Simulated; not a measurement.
# GaP− (doublet): PBE, r2SCAN, PBE0, B3LYP, wB97M-V, HSE06, B2PLYP over vertical spin and charge gaps, aug-cc-pVTZ

How well do these functionals follow the top wave-function level for GaP− (doublet) over vertical spin and charge gaps?

Method: aug-cc-pVTZ, all electrons in the functionals, frozen cores in the correlation of double hybrids and RPA; program: unnamed code, Gaussian basis.

The runs, in order: PBE, r2SCAN, PBE0, B3LYP, wB97M-V, HSE06, B2PLYP, at charge -1, doublet; charge -1, quartet; charge 0, singlet; charge 0, triplet (not every functional at every point).

6 further runs of the same task are left out: 3 for a known fault of the program, 3 set aside as unsound or not needed.

### 1 What is computed

The geometry is a PBE0/def2-TZVPD stationary point (not a proven minimum). No spin-orbit coupling is included. The filled d shell of Ga may be among the frozen orbitals whatever the setting's name suggests; the logs give the count.

2 atoms, charge -1, spin multiplicity 2.

Atoms are counted from 1 here; the program's logs count them from 0.

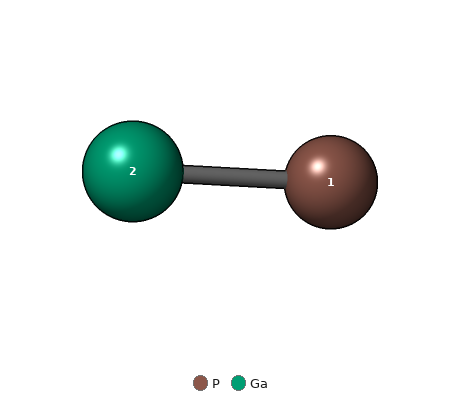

The structure; phosphorus brown, gallium teal; atoms are numbered from 1 in the order of the file.

No dispersion term is added; wB97M-V holds VV10 nonlocal correlation. B3LYP takes the VWN-RPA correlation. HSE06 is the plane-wave form.

The geometry shown and the zero of energy belong to the point charge -1, doublet. The yardstick, UCCSD(T), and other wave-function levels (R restricted, U unrestricted, valence and pair active spaces) come from earlier runs.

### 2 PBE, charge -1, doublet

Input file in.yaml:

```yaml
crystal:
  periodic: [false, false, false]
  atoms:
    - {symbol: P, position_ang: [0.000000, 0.000000, 0.000000]}
    - {symbol: Ga, position_ang: [0.000000, 0.000000, 2.129300]}
basis:
  gaussian: {orbitals: aug-cc-pVTZ}
total_charge: -1
magnetization: {spin_polarized: true, initial_magnetization: 1}
hamiltonian: {xc: {name: PBE}}
output: {orbitals: {seedname: orbitals}}
```

Started as:

```console
$ dft run in.yaml --threads 2 --pin off --events-out ev --progress --plain --max-ram 24576MiB --backend cuda --devices 0, --max-vram 18GiB
```

The program printed, shortened:

```text
Functional definition: PBE
  name "PBE"
  cite "Perdew, Burke & Ernzerhof, Phys. Rev. Lett. 77, 3865 (1996) doi:10.1103/PhysRevLett.77.3865"
  parent pbe
[...]
768 factors; their error is unknown
[...]
mean field -61656.07233438 eV, -2265.8188663015 hartree, gradient 6.7e-6 eV, S^2 0.754897; 10 other end points of the search recorded, 0 dependent functions left out
reference -61656.07237188 eV, -2265.8188676797 hartree; 24, 23 occupied and 85, 86 virtual orbitals, 768 factors
Total energy: -61656.07237188 eV, -2265.8188676797 hartree
```

Run time: 19 s. Hardware: 1 × H100 (card shared with other runs) with 2 threads of AMD EPYC 7R13, shared host; peak host memory 0.78 GiB.

From the report: ⟨S²⟩ of the determinant 0.755 (pure doublet: 0.75).

### 3 PBE, charge -1, quartet

Edit in.yaml of step 2 so:

```diff
@@ -8,3 +8,3 @@
 total_charge: -1
-magnetization: {spin_polarized: true, initial_magnetization: 1}
+magnetization: {spin_polarized: true, initial_magnetization: 3}
 hamiltonian: {xc: {name: PBE}}
```

Launched as before.

The program printed, shortened:

```text
Functional definition: PBE
  name "PBE"
  cite "Perdew, Burke & Ernzerhof, Phys. Rev. Lett. 77, 3865 (1996) doi:10.1103/PhysRevLett.77.3865"
  parent pbe
[...]
768 factors; their error is unknown
[...]
mean field -61654.07516817 eV, -2265.7454717972 hartree, gradient 1.3e-5 eV, S^2 3.756059; 16 other end points of the search recorded, 0 dependent functions left out
reference -61654.07520574 eV, -2265.7454731777 hartree; 25, 22 occupied and 84, 87 virtual orbitals, 768 factors
Total energy: -61654.07520574 eV, -2265.7454731777 hartree
```

It took 14 s on 1 × H100 (card shared with other runs) with 2 threads of AMD EPYC 7R13, shared host; peak host memory 0.77 GiB.

From the report: ⟨S²⟩ of the determinant 3.756 (pure quartet: 3.75).

From charge -1, doublet: +192.7 kJ/mol.

### 4 PBE, charge 0, singlet

Edit in.yaml of step 3 so:

```diff
@@ -7,4 +7,3 @@
   gaussian: {orbitals: aug-cc-pVTZ}
-total_charge: -1
-magnetization: {spin_polarized: true, initial_magnetization: 3}
+magnetization: {spin_polarized: true, initial_magnetization: 0}
 hamiltonian: {xc: {name: PBE}}
```

Started as:

```console
$ dft run in.yaml --threads 1 --pin off --events-out ev --progress --plain --max-ram 4096MiB --backend cpu
```

The program printed, shortened:

```text
Functional definition: PBE
  name "PBE"
  cite "Perdew, Burke & Ernzerhof, Phys. Rev. Lett. 77, 3865 (1996) doi:10.1103/PhysRevLett.77.3865"
  parent pbe
[...]
768 factors; their error is unknown
[...]
mean field -61653.73944077 eV, -2265.7331340428 hartree, gradient 1.0e-6 eV, S^2 1.012309; 16 other end points of the search recorded, 0 dependent functions left out
reference -61653.73948363 eV, -2265.7331356179 hartree; 23, 23 occupied and 86, 86 virtual orbitals, 768 factors
Total energy: -61653.73948363 eV, -2265.7331356179 hartree
```

It took 31 s on 1 thread of AMD EPYC 7R13, shared host; peak memory 0.27 GiB.

From the report: ⟨S²⟩ of the determinant 1.012 (pure singlet: 0.00). The determinant is far from a pure spin state, so its energy mixes those of several spin states (harmless only where they are near-degenerate, as at dissociation).

From charge -1, doublet: +225.1 kJ/mol.

### 5 PBE, charge 0, triplet

Edit in.yaml of step 4 so:

```diff
@@ -7,3 +7,3 @@
   gaussian: {orbitals: aug-cc-pVTZ}
-magnetization: {spin_polarized: true, initial_magnetization: 0}
+magnetization: {spin_polarized: true, initial_magnetization: 2}
 hamiltonian: {xc: {name: PBE}}
```

Started as:

```console
$ dft run in.yaml --threads 2 --pin off --events-out ev --progress --plain --max-ram 24576MiB --backend cuda --devices 0, --max-vram 18GiB
```

The program printed, shortened:

```text
Functional definition: PBE
  name "PBE"
  cite "Perdew, Burke & Ernzerhof, Phys. Rev. Lett. 77, 3865 (1996) doi:10.1103/PhysRevLett.77.3865"
  parent pbe
[...]
768 factors; their error is unknown
[...]
mean field -61653.90605378 eV, -2265.7392569579 hartree, gradient 1.7e-5 eV, S^2 2.005487; 6 other end points of the search recorded, 0 dependent functions left out
reference -61653.90609780 eV, -2265.7392585755 hartree; 24, 22 occupied and 85, 87 virtual orbitals, 768 factors
Total energy: -61653.90609780 eV, -2265.7392585755 hartree
```

Wall time 8.5 s (1 × H100 (card shared with other runs) with 2 threads of AMD EPYC 7R13, shared host); peak host memory 0.76 GiB.

From the report: ⟨S²⟩ of the determinant 2.005 (pure triplet: 2.00).

From charge -1, doublet: +209.0 kJ/mol.

### 6 r2SCAN, charge -1, doublet

Input file in.yaml:

```yaml
crystal:
  periodic: [false, false, false]
  atoms:
    - {symbol: P, position_ang: [0.000000, 0.000000, 0.000000]}
    - {symbol: Ga, position_ang: [0.000000, 0.000000, 2.129300]}
basis:
  gaussian: {orbitals: aug-cc-pVTZ}
total_charge: -1
magnetization: {spin_polarized: true, initial_magnetization: 1}
hamiltonian: {xc: {name: r2SCAN}}
```

The command is unchanged.

The program printed, shortened:

```text
Functional definition: r2SCAN
  name "r2SCAN"
  cite "Furness, Kaplan, Ning, Perdew & Sun, J. Phys. Chem. Lett. 11, 8208 (2020) doi:10.1021/acs.jpclett.0c02405"
  cite "Furness, Kaplan, Ning, Perdew & Sun, J. Phys. Chem. Lett. 11, 9248 (2020) doi:10.1021/acs.jpclett.0c03077"
  parent r2scan
[...]
768 factors; their error is unknown
[...]
mean field -61667.14064420 eV, -2266.2256191852 hartree, gradient 9.1e-6 eV, S^2 0.761726; 6 other end points of the search recorded, 0 dependent functions left out
reference -61667.14069259 eV, -2266.2256209635 hartree; 24, 23 occupied and 85, 86 virtual orbitals, 768 factors
Total energy: -61667.14069259 eV, -2266.2256209635 hartree
```

It took 16 s on 1 × H100 (card shared with other runs) with 2 threads of AMD EPYC 7R13, shared host; peak host memory 0.81 GiB.

From the report: ⟨S²⟩ of the determinant 0.762 (pure doublet: 0.75).

### 7 r2SCAN, charge -1, quartet

Edit in.yaml of step 6 so:

```diff
@@ -8,3 +8,4 @@
 total_charge: -1
-magnetization: {spin_polarized: true, initial_magnetization: 1}
+magnetization: {spin_polarized: true, initial_magnetization: 3}
 hamiltonian: {xc: {name: r2SCAN}}
+output: {forces: true}
```

Same command.

The program printed, shortened:

```text
Functional definition: r2SCAN
  name "r2SCAN"
  cite "Furness, Kaplan, Ning, Perdew & Sun, J. Phys. Chem. Lett. 11, 8208 (2020) doi:10.1021/acs.jpclett.0c02405"
  cite "Furness, Kaplan, Ning, Perdew & Sun, J. Phys. Chem. Lett. 11, 9248 (2020) doi:10.1021/acs.jpclett.0c03077"
  parent r2scan
[...]
768 factors; their error is unknown
[...]
mean field -61665.24131485 eV, -2266.1558201189 hartree, gradient 1.6e-5 eV, S^2 3.764012; 17 other end points of the search recorded, 0 dependent functions left out
[...]
reference -61665.24137161 eV, -2266.1558222049 hartree; 25, 22 occupied and 84, 87 virtual orbitals, 768 factors
Total energy: -61665.24137161 eV, -2266.1558222049 hartree
Atom 0 at     0.000000     0.000000     0.000000 Å, force    -0.000000    -0.000000    -2.316131 eV/Å
Atom 1 at     0.000000     0.000000     2.129300 Å, force    -0.000000    -0.000000     2.316131 eV/Å
Dipole moment:     0.000000    -0.000000    -0.072165 e Å
```

Wall time 20 s (1 × H100 (card shared with other runs) with 2 threads of AMD EPYC 7R13, shared host); peak host memory 0.79 GiB.

From the report: ⟨S²⟩ of the determinant 3.764 (pure quartet: 3.75).

From charge -1, doublet: +183.3 kJ/mol.

### 8 r2SCAN, charge 0, singlet

Input file in.yaml:

```yaml
crystal:
  periodic: [false, false, false]
  atoms:
    - {symbol: P, position_ang: [0.000000, 0.000000, 0.000000]}
    - {symbol: Ga, position_ang: [0.000000, 0.000000, 2.129300]}
basis:
  gaussian: {orbitals: aug-cc-pVTZ}
magnetization: {spin_polarized: true, initial_magnetization: 0}
hamiltonian: {xc: {name: r2SCAN}}
```

Started as:

```console
$ dft run in.yaml --threads 1 --pin off --events-out ev --progress --plain --max-ram 4096MiB --backend cpu
```

The program printed, shortened:

```text
Functional definition: r2SCAN
  name "r2SCAN"
  cite "Furness, Kaplan, Ning, Perdew & Sun, J. Phys. Chem. Lett. 11, 8208 (2020) doi:10.1021/acs.jpclett.0c02405"
  cite "Furness, Kaplan, Ning, Perdew & Sun, J. Phys. Chem. Lett. 11, 9248 (2020) doi:10.1021/acs.jpclett.0c03077"
  parent r2scan
[...]
768 factors; their error is unknown
[...]
mean field -61664.87039270 eV, -2266.1421889813 hartree, gradient 1.7e-6 eV, S^2 1.024444; 13 other end points of the search recorded, 0 dependent functions left out
reference -61664.87041495 eV, -2266.1421897990 hartree; 23, 23 occupied and 86, 86 virtual orbitals, 768 factors
Total energy: -61664.87041495 eV, -2266.1421897990 hartree
```

Run time: 76 s. Hardware: 1 thread of AMD EPYC 7R13, shared host; peak memory 0.31 GiB.

From the report: ⟨S²⟩ of the determinant 1.024 (pure singlet: 0.00). The determinant is far from a pure spin state, so its energy mixes those of several spin states (harmless only where they are near-degenerate, as at dissociation).

From charge -1, doublet: +219.0 kJ/mol.

### 9 r2SCAN, charge 0, triplet

Edit in.yaml of step 8 so:

```diff
@@ -7,3 +7,4 @@
   gaussian: {orbitals: aug-cc-pVTZ}
-magnetization: {spin_polarized: true, initial_magnetization: 0}
+magnetization: {spin_polarized: true, initial_magnetization: 2}
 hamiltonian: {xc: {name: r2SCAN}}
+output: {forces: true}
```

Started as:

```console
$ dft run in.yaml --threads 2 --pin off --events-out ev --progress --plain --max-ram 24576MiB --backend cuda --devices 0, --max-vram 18GiB
```

The program printed, shortened:

```text
Functional definition: r2SCAN
  name "r2SCAN"
  cite "Furness, Kaplan, Ning, Perdew & Sun, J. Phys. Chem. Lett. 11, 8208 (2020) doi:10.1021/acs.jpclett.0c02405"
  cite "Furness, Kaplan, Ning, Perdew & Sun, J. Phys. Chem. Lett. 11, 9248 (2020) doi:10.1021/acs.jpclett.0c03077"
  parent r2scan
[...]
768 factors; their error is unknown
[...]
mean field -61665.00774221 eV, -2266.1472364828 hartree, gradient 2.6e-5 eV, S^2 2.014245; 6 other end points of the search recorded, 0 dependent functions left out
[...]
reference -61665.00776477 eV, -2266.1472373117 hartree; 24, 22 occupied and 85, 87 virtual orbitals, 768 factors
Total energy: -61665.00776477 eV, -2266.1472373117 hartree
Atom 0 at     0.000000     0.000000     0.000000 Å, force    -0.000000    -0.000000    -1.237610 eV/Å
Atom 1 at     0.000000     0.000000     2.129300 Å, force    -0.000000     0.000000     1.237610 eV/Å
Dipole moment:     0.000000    -0.000000     0.404532 e Å
```

Wall time 10 s (1 × H100 (card shared with other runs) with 2 threads of AMD EPYC 7R13, shared host); peak host memory 0.8 GiB.

From the report: ⟨S²⟩ of the determinant 2.014 (pure triplet: 2.00).

From charge -1, doublet: +205.8 kJ/mol.

### 10 PBE0, charge -1, doublet

Input file in.yaml:

```yaml
crystal:
  periodic: [false, false, false]
  atoms:
    - {symbol: P, position_ang: [0.000000, 0.000000, 0.000000]}
    - {symbol: Ga, position_ang: [0.000000, 0.000000, 2.129300]}
basis:
  gaussian: {orbitals: aug-cc-pVTZ}
total_charge: -1
magnetization: {spin_polarized: true, initial_magnetization: 1}
hamiltonian: {xc: {name: PBE0}}
output: {orbitals: {seedname: orbitals}}
```

Same command.

The program printed, shortened:

```text
Functional definition: PBE0
  name "PBE0"
  cite "Adamo & Barone, J. Chem. Phys. 110, 6158 (1999) doi:10.1063/1.478522"
  cite "Perdew, Burke & Ernzerhof, Phys. Rev. Lett. 77, 3865 (1996) doi:10.1103/PhysRevLett.77.3865"
  parent pbe
[...]
835 factors; their error is unknown
[...]
mean field -61657.70288124 eV, -2265.8787877934 hartree, gradient 3.9e-6 eV, S^2 0.759182; 3 other end points of the search recorded, 0 dependent functions left out
reference -61657.70291072 eV, -2265.8787888767 hartree; 24, 23 occupied and 85, 86 virtual orbitals, 835 factors
Total energy: -61657.70291072 eV, -2265.8787888767 hartree
```

Run time: 15 s. Hardware: 1 × H100 (card shared with other runs) with 2 threads of AMD EPYC 7R13, shared host; peak host memory 0.79 GiB.

From the report: ⟨S²⟩ of the determinant 0.759 (pure doublet: 0.75).

The fields below are evaluated on a grid from the run's orbitals.

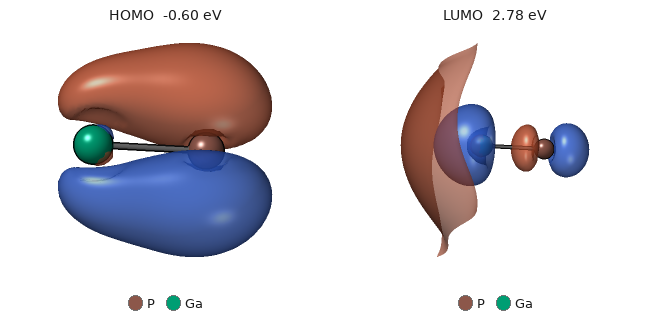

Frontier orbitals at PBE0/aug-cc-pVTZ (alpha spin); each surface holds 70 % of the orbital's density, blue and red mark the sign. The LUMO is diffuse and is cut off by the edge of the grid.

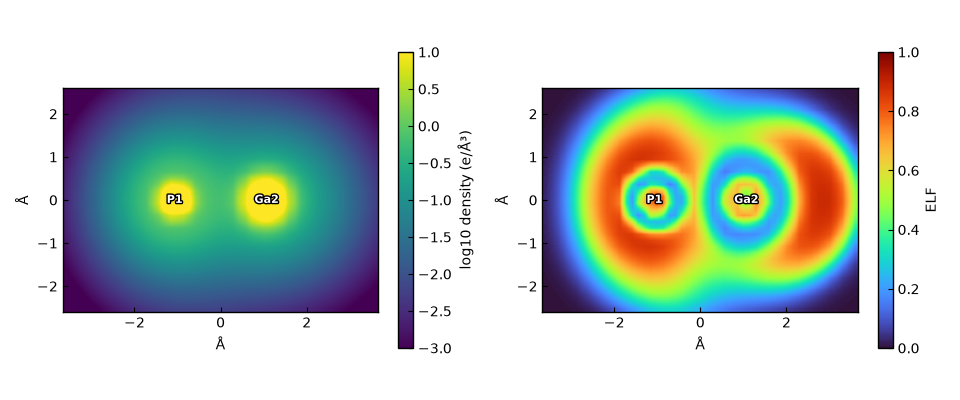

Density (left) and ELF (right) in a plane through or near 2 of the atoms.

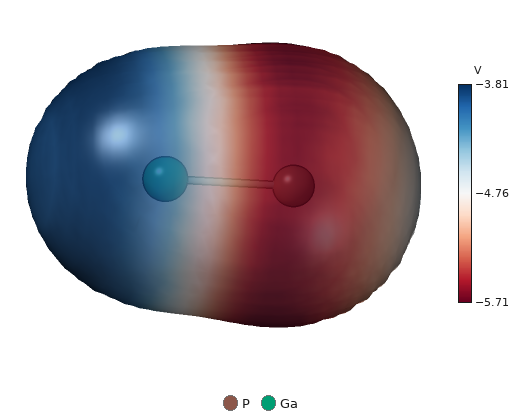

The potential that a unit positive charge feels on the 0.002 e/bohr³ surface, from -5.71 V near P1 to -3.81 V near Ga2.

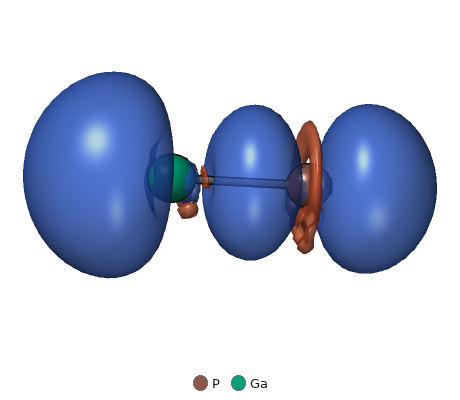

Spin density at ±0.01 e/Å³ (alpha excess blue, beta excess red).

### 11 PBE0, charge -1, quartet

Edit in.yaml of step 10 so:

```diff
@@ -8,4 +8,4 @@
 total_charge: -1
-magnetization: {spin_polarized: true, initial_magnetization: 1}
+magnetization: {spin_polarized: true, initial_magnetization: 3}
 hamiltonian: {xc: {name: PBE0}}
-output: {orbitals: {seedname: orbitals}}
+output: {forces: true, orbitals: {seedname: orbitals}}
```

Launched as before.

The program printed, shortened:

```text
Functional definition: PBE0
  name "PBE0"
  cite "Adamo & Barone, J. Chem. Phys. 110, 6158 (1999) doi:10.1063/1.478522"
  cite "Perdew, Burke & Ernzerhof, Phys. Rev. Lett. 77, 3865 (1996) doi:10.1103/PhysRevLett.77.3865"
  parent pbe
[...]
835 factors; their error is unknown
[...]
mean field -61655.83813366 eV, -2265.8102595838 hartree, gradient 1.9e-5 eV, S^2 3.759241; 14 other end points of the search recorded, 0 dependent functions left out
[...]
reference -61655.83816270 eV, -2265.8102606511 hartree; 25, 22 occupied and 84, 87 virtual orbitals, 835 factors
Total energy: -61655.83816270 eV, -2265.8102606511 hartree
Atom 0 at     0.000000     0.000000     0.000000 Å, force     0.000000    -0.000000    -2.490916 eV/Å
Atom 1 at     0.000000     0.000000     2.129300 Å, force     0.000000    -0.000000     2.490916 eV/Å
Dipole moment:     0.000000    -0.000000    -0.060445 e Å
```

Run time: 21 s. Hardware: 1 × H100 (card shared with other runs) with 2 threads of AMD EPYC 7R13, shared host; peak host memory 0.79 GiB.

From the report: ⟨S²⟩ of the determinant 3.759 (pure quartet: 3.75).

From charge -1, doublet: +179.9 kJ/mol.

[end of part 1 of 3]
